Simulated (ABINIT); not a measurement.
# TlBr (Pm-3m): G0W0 in ABINIT against the plane-wave cutoff

How does the gap of TlBr (Pm-3m) converge in the plane-wave cutoff?

Method: PBE and many-body steps on it, plane waves, in ABINIT 10.8.3.

## (1) Set-up

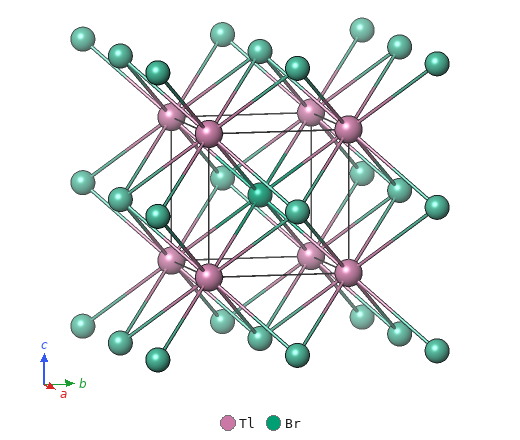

The starting structure, seen slightly off an axis (thallium pink, bromine teal). Some periodic images of atoms are drawn too.

The cell and positions come from the Crystallography Open Database and are kept as given unless a step says otherwise. Spin-orbit coupling is left out unless a step names it.

## (2) Empty states on the mesh, 4×4×4 mesh, 583 bands

This step: ABINIT 10.8.3; DFT, PBE, plane waves, norm-conserving pseudopotentials.

The sums over transitions need many empty states on a uniform mesh; this step solves for them.

run.abi

```
acell 3*1.0 Angstrom
rprim 
  3.980000000000 0.000000000000 0.000000000000
  0.000000000000 3.980000000000 0.000000000000
  0.000000000000 0.000000000000 3.980000000000
ntypat 2
znucl 81 35
natom 2
typat 1 2
xred 
  0.000000000000 0.000000000000 0.000000000000
  0.500000000000 0.500000000000 0.500000000000
pp_dirpath "pseudos"
pseudos "Tl.upf, Br.upf"
ecut 27
ngkpt 4 4 4
nshiftk 1
shiftk 0 0 0
kptopt 1
chksymbreak 0
irdden 1
istwfk *1
nband 583
prtvol 0
optdriver 6
gwr_task "HDIAGO"
paral_kgb 0
occopt 1
indata_prefix "in"
outdata_prefix "out"
tmpdata_prefix "tmp"
```

Run with:

```sh
$ OMP_NUM_THREADS=1 mpirun -n 4 abinit run.abi > log
```

The log of the run:

```text
.Version 10.8.3 of ABINIT. v10.8.2 released Aug 2026.

 Symmetries : space group Pm -3 m (#221); Bravais cP (primitive cubic)
[... echo of the input left out ...]
== DATASET  1 ==================================================================
-   mpi_nproc: 4, omp_nthreads: 1 (-1 if OMP is not activated)

--- !DatasetInfo
iteration_state: {dtset: 1, }
dimensions: {natom: 2, nkpt: 10, mband: 583, nsppol: 1, nspinor: 1, nspden: 1, mpw: 2897, }
cutoff_energies: {ecut:  27.0, pawecutdg:  -1.0, }
[...]
Direct band gap semiconductor
 Fundamental gap:     1.863 (eV)
   VBM:     2.190 (eV) at k: [ 5.0000E-01,  0.0000E+00,  0.0000E+00]
   CBM:     4.053 (eV) at k: [ 5.0000E-01,  0.0000E+00,  0.0000E+00]
 Direct gap:         1.863 (eV) at k: [ 5.0000E-01,  0.0000E+00,  0.0000E+00]

== END DATASET(S) ==============================================================
================================================================================

 -outvars: echo values of variables after computation  --------
           etotal      0.0000000000E+00
            nband         583
             nkpt          10
          spgroup         221
 [... the other variables as echoed above ...]

 Calculation completed.
```

Wall time 35 s (4 MPI ranks of AMD EPYC 7R13 (Zen 3), shared host); peak memory 2.1 GiB.

Numbers from this step:

| Item | Value |
| --- | --- |
| gap | 1.863 eV |
| k of the valence top | 0.5, 0, 0 |
| k of the conduction bottom | 0.5, 0, 0 |
| least direct gap | 1.863 eV |
| k points computed | 10 |
| lowest point of the top converged band, above the valence top | 238.5388 eV |

On this mesh the gap is 1.863 eV.

The density comes from a self-consistent run that is not shown.

## (3) Empty states on the mesh, 4×4×4 mesh, 161 bands

run.abi: that of step 2 with these lines changed.

```diff
@@ -14,3 +14,3 @@
 pseudos "Tl.upf, Br.upf"
-ecut 27
+ecut 16
 ngkpt 4 4 4
@@ -22,3 +22,3 @@
 istwfk *1
-nband 583
+nband 161
 prtvol 0
```

The log of the run:

```text
[banner, memory and clock lines left out]
.Version 10.8.3 of ABINIT. v10.8.2 released Aug 2026.

 Symmetries : space group Pm -3 m (#221); Bravais cP (primitive cubic)
[... echo of the input left out ...]
== DATASET  1 ==================================================================
-   mpi_nproc: 4, omp_nthreads: 1 (-1 if OMP is not activated)

--- !DatasetInfo
iteration_state: {dtset: 1, }
dimensions: {natom: 2, nkpt: 10, mband: 161, nsppol: 1, nspinor: 1, nspden: 1, mpw: 1328, }
cutoff_energies: {ecut:  16.0, pawecutdg:  -1.0, }
[...]
Integrated=    2.0000E+01

 === KS gaps after direct diagonalization ===
 Direct band gap semiconductor
 Fundamental gap:     1.858 (eV)
   VBM:     2.198 (eV) at k: [ 5.0000E-01,  0.0000E+00,  0.0000E+00]
   CBM:     4.057 (eV) at k: [ 5.0000E-01,  0.0000E+00,  0.0000E+00]
 Direct gap:         1.858 (eV) at k: [ 5.0000E-01,  0.0000E+00,  0.0000E+00]

== END DATASET(S) ==============================================================

 -outvars: echo values of variables after computation  --------
           etotal      0.0000000000E+00
            nband         161
             nkpt          10
          spgroup         221
 [... the other variables as echoed above ...]

 Calculation completed.
```

The job ended after 5.8 s (4 MPI ranks; peak memory 0.66 GiB).

This step gave:

```
gap                                                           : 1.858 eV
k of the valence top                                          : 0.5, 0, 0
k of the conduction bottom                                    : 0.5, 0, 0
least direct gap                                              : 1.858 eV
k points computed                                             : 10
lowest point of the top converged band, above the valence top : 91.9160 eV
```

On this mesh the gap is 1.858 eV.

## (4) Empty states on the mesh, 4×4×4 mesh, 161 bands

run.abi: that of step 3 with these lines changed.

```diff
@@ -14,3 +14,3 @@
 pseudos "Tl.upf, Br.upf"
-ecut 16
+ecut 22
 ngkpt 4 4 4
```

The log of the run:

```text
[banner, memory and clock lines left out]
.Version 10.8.3 of ABINIT. v10.8.2 released Aug 2026.

 Symmetries : space group Pm -3 m (#221); Bravais cP (primitive cubic)
[... echo of the input left out ...]
== DATASET  1 ==================================================================
-   mpi_nproc: 4, omp_nthreads: 1 (-1 if OMP is not activated)

--- !DatasetInfo
iteration_state: {dtset: 1, }
dimensions: {natom: 2, nkpt: 10, mband: 161, nsppol: 1, nspinor: 1, nspden: 1, mpw: 2176, }
cutoff_energies: {ecut:  22.0, pawecutdg:  -1.0, }
[...]
Integrated=    2.0000E+01

 === KS gaps after direct diagonalization ===
 Direct band gap semiconductor
 Fundamental gap:     1.861 (eV)
   VBM:     2.193 (eV) at k: [ 5.0000E-01,  0.0000E+00,  0.0000E+00]
   CBM:     4.054 (eV) at k: [ 5.0000E-01,  0.0000E+00,  0.0000E+00]
 Direct gap:         1.861 (eV) at k: [ 5.0000E-01,  0.0000E+00,  0.0000E+00]

== END DATASET(S) ==============================================================

 -outvars: echo values of variables after computation  --------
           etotal      0.0000000000E+00
            nband         161
             nkpt          10
          spgroup         221
 [... the other variables as echoed above ...]

 Calculation completed.
```

It took 13 s on 4 MPI ranks; peak memory 1.1 GiB.

This step gave:

- gap: 1.861 eV
- k of the valence top: 0.5, 0, 0
- k of the conduction bottom: 0.5, 0, 0
- least direct gap: 1.861 eV
- k points computed: 10
- lowest point of the top converged band, above the valence top: 91.7257 eV

On this mesh the gap is 1.861 eV.

## (5) Empty states on the mesh, 4×4×4 mesh, 161 bands

run.abi: that of step 4 with these lines changed.

```diff
@@ -14,3 +14,3 @@
 pseudos "Tl.upf, Br.upf"
-ecut 22
+ecut 34
 ngkpt 4 4 4
```

The log of the run:

```text
[banner, memory and clock lines left out]
.Version 10.8.3 of ABINIT. v10.8.2 released Aug 2026.

 Symmetries : space group Pm -3 m (#221); Bravais cP (primitive cubic)
[... echo of the input left out ...]
== DATASET  1 ==================================================================
-   mpi_nproc: 4, omp_nthreads: 1 (-1 if OMP is not activated)

--- !DatasetInfo
iteration_state: {dtset: 1, }
dimensions: {natom: 2, nkpt: 10, mband: 161, nsppol: 1, nspinor: 1, nspden: 1, mpw: 4068, }
cutoff_energies: {ecut:  34.0, pawecutdg:  -1.0, }
[...]
Integrated=    2.0000E+01

 === KS gaps after direct diagonalization ===
 Direct band gap semiconductor
 Fundamental gap:     1.864 (eV)
   VBM:     2.190 (eV) at k: [ 5.0000E-01,  0.0000E+00,  0.0000E+00]
   CBM:     4.053 (eV) at k: [ 5.0000E-01,  0.0000E+00,  0.0000E+00]
 Direct gap:         1.864 (eV) at k: [ 5.0000E-01,  0.0000E+00,  0.0000E+00]

== END DATASET(S) ==============================================================

 -outvars: echo values of variables after computation  --------
           etotal      0.0000000000E+00
            nband         161
             nkpt          10
          spgroup         221
 [... the other variables as echoed above ...]

 Calculation completed.
```

It took 73 s on 4 MPI ranks; peak memory 3.8 GiB.

This step gave:

* gap: 1.864 eV
* k of the valence top: 0.5, 0, 0
* k of the conduction bottom: 0.5, 0, 0
* least direct gap: 1.864 eV
* k points computed: 10
* lowest point of the top converged band, above the valence top: 91.6982 eV

On this mesh the gap is 1.864 eV.

## (6) Screening, 4×4×4 mesh, 153 bands, screening to 195.9 eV

The RPA dielectric matrix is built and inverted for each q.

This step: RPA screening on PBE, plane waves, norm-conserving pseudopotentials.

run.abi: that of step 5 with these lines changed.

```diff
@@ -14,3 +14,3 @@
 pseudos "Tl.upf, Br.upf"
-ecut 34
+ecut 16
 ngkpt 4 4 4
@@ -20,10 +20,11 @@
 chksymbreak 0
-irdden 1
 istwfk *1
-nband 161
-prtvol 0
-optdriver 6
-gwr_task "HDIAGO"
-paral_kgb 0
 occopt 1
+irdwfk 1
+optdriver 3
+nband 153
+ecuteps 7.2
+inclvkb 2
+awtr 1
+symchi 1
 indata_prefix "in"
```

The log of the run:

```text
.Version 10.8.3 of ABINIT. v10.8.2 released Aug 2026.

 Symmetries : space group Pm -3 m (#221); Bravais cP (primitive cubic)
[... echo of the input left out ...]
== DATASET  1 ==================================================================
-   mpi_nproc: 4, omp_nthreads: 1 (-1 if OMP is not activated)

--- !DatasetInfo
iteration_state: {dtset: 1, }
dimensions: {natom: 2, nkpt: 10, mband: 153, nsppol: 1, nspinor: 1, nspden: 1, mpw: 1328, }
cutoff_energies: {ecut:  16.0, pawecutdg:  -1.0, }
electrons: {nelect:   2.00000000E+01, charge:   0.00000000E+00, occopt:   1.00000000E+00, tsmear:   1.00000000E-02, }

 SCREENING: Calculation of the susceptibility and dielectric matrices

 Based on a program developped by R.W. Godby, V. Olevano, G. Onida, and L. Reining.
 Incorporated in ABINIT by V. Olevano, G.-M. Rignanese, and M. Torrent.
.Using double precision arithmetic ; gwpc =  8

[... cell and pseudopotentials left out ...]
--------------------------------------------------------------------------------

 ==== K-mesh for the wavefunctions ====
 Number of points in the irreducible wedge :    10
[... list of points left out ...]
 Together with 48 symmetry operations and time-reversal symmetry
 yields    64 points in the full Brillouin Zone.

 ==== Q-mesh for the screening function ====
 Number of points in the irreducible wedge :    10
[... list of points left out ...]
 Together with 48 symmetry operations and time-reversal symmetry
 yields    64 points in the full Brillouin Zone.

 setmesh: FFT mesh size selected  =    24x   24x   24
          total number of points  =        13824

 vcoul_init : cutoff-mode = AUXILIARY_FUNCTION
 q-points for optical limit:   1
     1)      0.000010    0.000020    0.000030

- screening: taking advantage of time-reversal symmetry
- Maximum band index for partially occupied states nbvw = 10
- Remaining bands to be divided among processors   nbcw = 143
- Number of bands treated by each node ~35

 Number of electrons calculated from density =   20.0000; Expected =   20.0000
 average of density, n =  0.047009
 r_s =    1.7189
 omega_plasma =   20.9145 [eV]

 calculating chi0 at frequencies [eV] :
  1    0.000000E+00    0.000000E+00
  2    0.000000E+00    2.091451E+01

--------------------------------------------------------------------------------
  q-point number  1        q = ( 0.000000, 0.000000, 0.000000) [r.l.u.]
--------------------------------------------------------------------------------
[... chi0 elements left out ...]
 For q-point:  0.000010 0.000020 0.000030
  dielectric constant =   6.5531
  dielectric constant without local fields =   7.7329

  Average fulfillment of the sum rule on Im[epsilon] for q-point    1 :    108.75  [%]
[... wings left out ...]
  q-point number  2        q = ( 0.250000, 0.000000, 0.000000) [r.l.u.]
--------------------------------------------------------------------------------
[... chi0 elements left out ...]
  Average fulfillment of the sum rule on Im[epsilon] for q-point    2 :    136.41  [%]

 [... 8 further q-points ...]
```

It took 32 s on 4 MPI ranks; peak memory 0.8 GiB; 2.1 min of CPU time.

Numbers from this step:

```
ε∞ with local fields, on this mesh, along the program's q direction : 6.553
the same without local fields                                       : 7.733
plasma frequency                                                    : 20.91 eV
plane waves in the screening matrix                                 : 389
```

Local fields lower ε∞ by 15 %. On a Γ-centred mesh this coarse the value itself is usually too large, while a short band sum pulls it down.

## (7) 16 Ha

This step: G0W0 on PBE, plane waves, norm-conserving pseudopotentials.

run.abi: that of step 6 with these lines changed.

```diff
@@ -23,8 +23,17 @@
 irdwfk 1
-optdriver 3
+optdriver 4
 nband 153
+gwcalctyp 0
+ecutsigx 16
+symsigma 1
+nkptgw 2
+kptgw 
+  0.5000000000 0.0000000000 0.0000000000
+  0.0000000000 0.0000000000 0.0000000000
+bdgw 
+  8 13
+  8 12
 ecuteps 7.2
-inclvkb 2
-awtr 1
-symchi 1
+irdscr 1
+ppmodel 1
 indata_prefix "in"
```

The log of the run:

```text
.Version 10.8.3 of ABINIT. v10.8.2 released Aug 2026.

 Symmetries : space group Pm -3 m (#221); Bravais cP (primitive cubic)
[... echo of the input left out ...]
== DATASET  1 ==================================================================
-   mpi_nproc: 4, omp_nthreads: 1 (-1 if OMP is not activated)

--- !DatasetInfo
iteration_state: {dtset: 1, }
dimensions: {natom: 2, nkpt: 10, mband: 153, nsppol: 1, nspinor: 1, nspden: 1, mpw: 1328, }
cutoff_energies: {ecut:  16.0, pawecutdg:  -1.0, }
electrons: {nelect:   2.00000000E+01, charge:   0.00000000E+00, occopt:   1.00000000E+00, tsmear:   1.00000000E-02, }

 SIGMA: Calculation of the GW corrections

 Based on a program developped by R.W. Godby, V. Olevano, G. Onida, and L. Reining.
 Incorporated in ABINIT by V. Olevano, G.-M. Rignanese, and M. Torrent.
.Using double precision arithmetic ; gwpc =  8

[... cell and pseudopotentials left out ...]
--------------------------------------------------------------------------------

 ==== K-mesh for the wavefunctions ====
 Number of points in the irreducible wedge :    10
[... list of points left out ...]
 Together with 48 symmetry operations and time-reversal symmetry
 yields    64 points in the full Brillouin Zone.

 ==== Q-mesh for screening function ====
 Number of points in the irreducible wedge :    10
[... list of points left out ...]
 Together with 48 symmetry operations and time-reversal symmetry
 yields    64 points in the full Brillouin Zone.

 vcoul_init : cutoff-mode = AUXILIARY_FUNCTION
 q-points for optical limit:   1
     1)      0.000010    0.000020    0.000030
 setmesh: FFT mesh size selected  =    27x   27x   27
          total number of points  =        19683

 Number of electrons calculated from density =   20.0000; Expected =   20.0000
 average of density, n =  0.047009
 r_s =    1.7189
 omega_plasma =   20.9145 [eV]

 === KS Band Gaps ===
  >>>> For spin  1
   Minimum direct gap =   1.8585 [eV], located at k-point      :   0.5000  0.0000  0.0000
   Fundamental gap    =   1.8585 [eV], Top of valence bands at :   0.5000  0.0000  0.0000
                                       Bottom of conduction at :   0.5000  0.0000  0.0000
 SIGMA fundamental parameters:
 PLASMON POLE MODEL  1
 number of plane-waves for SigmaX                 1309
 number of plane-waves for SigmaC and W            389
 number of plane-waves for wavefunctions          1309
 number of bands                                   153
 number of independent spin polarizations            1
 number of spinorial components                      1
 number of k-points in IBZ                          10
 number of q-points in IBZ                          10
 number of symmetry operations                      48
 number of k-points in BZ                           64
 number of q-points in BZ                           64
 number of frequencies for dSigma/dE                 9
 frequency step for dSigma/dE [eV]                0.25
 number of omega for Sigma on real axis              0
 max omega for Sigma on real axis  [eV]           0.00
 zcut for avoiding poles [eV]                     0.10

 EPSILON^-1 parameters (SCR file):
 dimension of the eps^-1 matrix on file            389
 dimension of the eps^-1 matrix used               389
 number of plane-waves for wavefunctions          1309
 number of bands                                   153
 number of q-points in IBZ                          10
 number of frequencies                               2
 number of real frequencies                          1
 number of imag frequencies                          1

 matrix elements of self-energy operator (all in [eV])

 Perturbative Calculation

--- !SelfEnergy_ee
iteration_state: {dtset: 1, }
kpoint     : [   0.500,    0.000,    0.000, ]
spin       : 1
KS_gap     :    1.858
QP_gap     :    2.833
Delta_QP_KS:    0.975
data: !SigmaeeData |
     Band     E0 <VxcDFT>   SigX SigC(E0)      Z dSigC/dE  Sig(E)    E-E0       E
        8   1.412 -13.038 -16.509   2.371   0.782  -0.279 -13.898  -0.859   0.553
        9   1.412 -13.038 -16.509   2.371   0.782  -0.279 -13.898  -0.859   0.553
       10   2.198 -13.334 -15.817   1.264   0.794  -0.259 -14.303  -0.969   1.230
       11   4.057  -8.647  -5.827  -2.812   0.822  -0.216  -8.641   0.006   4.063
       12   7.962  -9.464  -5.879  -3.354   0.813  -0.230  -9.277   0.187   8.149
       13   7.962  -9.464  -5.879  -3.354   0.813  -0.230  -9.277   0.187   8.149

--- !SelfEnergy_ee
iteration_state: {dtset: 1, }
kpoint     : [   0.000,    0.000,    0.000, ]
spin       : 1
KS_gap     :    8.332
QP_gap     :    9.690
Delta_QP_KS:    1.358
data: !SigmaeeData |
     Band     E0 <VxcDFT>   SigX SigC(E0)      Z dSigC/dE  Sig(E)    E-E0       E
        8   0.908 -12.376 -16.103   2.482   0.780  -0.282 -13.348  -0.972  -0.064
        9   0.908 -12.376 -16.103   2.482   0.780  -0.282 -13.348  -0.972  -0.064
       10   0.908 -12.376 -16.103   2.482   0.780  -0.282 -13.348  -0.972  -0.064
       11   9.240  -8.098  -3.631  -3.996   0.818  -0.222  -7.712   0.386   9.626
       12   9.240  -8.098  -3.631  -3.996   0.818  -0.222  -7.712   0.386   9.626

== END DATASET(S) ==============================================================
================================================================================

 -outvars: echo values of variables after computation  --------
           etotal      0.0000000000E+00
            nband         153
             nkpt          10
          spgroup         221
 [... the other variables as echoed above ...]

 Calculation completed.
```

Wall time 39 s (4 MPI ranks); peak memory 1.1 GiB.

This step gave:

* G0W0 gap on the points computed: 2.833 eV
* starting gap on the mesh: 1.858 eV
* k of the valence top: 0.5, 0, 0
* k of the conduction bottom: 0.5, 0, 0
* Z at the valence top: 0.794
* Z at the conduction bottom: 0.822
* least direct G0W0 gap on the computed points: 2.833 eV

(Part 1 of 2 ends here.)

[Paths, hosts, dates, memory and timing lines, banners, echoed tables and standing remarks are left out of the program output.]

[Logs are printed without paths, hosts, clocks, repeated set-up lines and the standing remarks that a program may print on its own settings, such as how far it seeks lower states.]

[Runs of the session that timed out or met a known fault of the program may be left out.]

[Hosts, paths, dates, database ids (printed as entryN), source tags and the programs' standing remarks are cut or masked in the printed files.]

[G0W0 gaps are taken among the corrected bands and points alone; a level outside them can change the order at an edge.]

[Where the unnamed code stands beside ABINIT at settings called matched, ABINIT's density can come from a denser mesh and the files from another edition; pairs whose starting gaps differed by over 0.03 eV were left out, so agreement reads better than it is.]
